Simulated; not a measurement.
# How the atoms sit in Ti₃P

Ti₃P (space group P4₂/n, No. 86); a = 9.848 Å and c = 4.926 Å. This is the relaxed structure, by PBEsol.

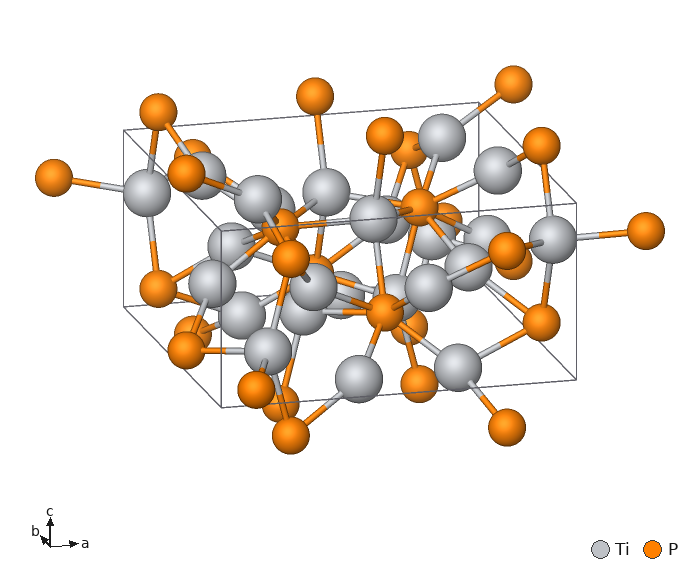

Thin lines mark the conventional cell. Atoms beyond the cell are drawn where they complete the neighbours of those inside.

Of the 24 Ti atoms in the cell, 8 have four P neighbours, 2.52–2.58 Å away. 8 have three P neighbours, one at 2.46 Å and two at 2.56–2.60 Å. The other 8 have two P neighbours, 2.49–2.53 Å away. Each P is bound to nine Ti. Taken together, the bonds run through the whole crystal in three dimensions.

With 8 formula units in a cell of 477.7 Å³ the density is 4.85 g/cm³. The structure is taken as given: this run doesn't tell whether it is the form that the compound takes at room conditions.

Measured cost: 9.6 min on 4 threads of Arm Neoverse N1, shared host (cell relaxation, PBEsol, Ti3P, 32 atoms, k-mesh 4×4×8, cutoff 420 eV).
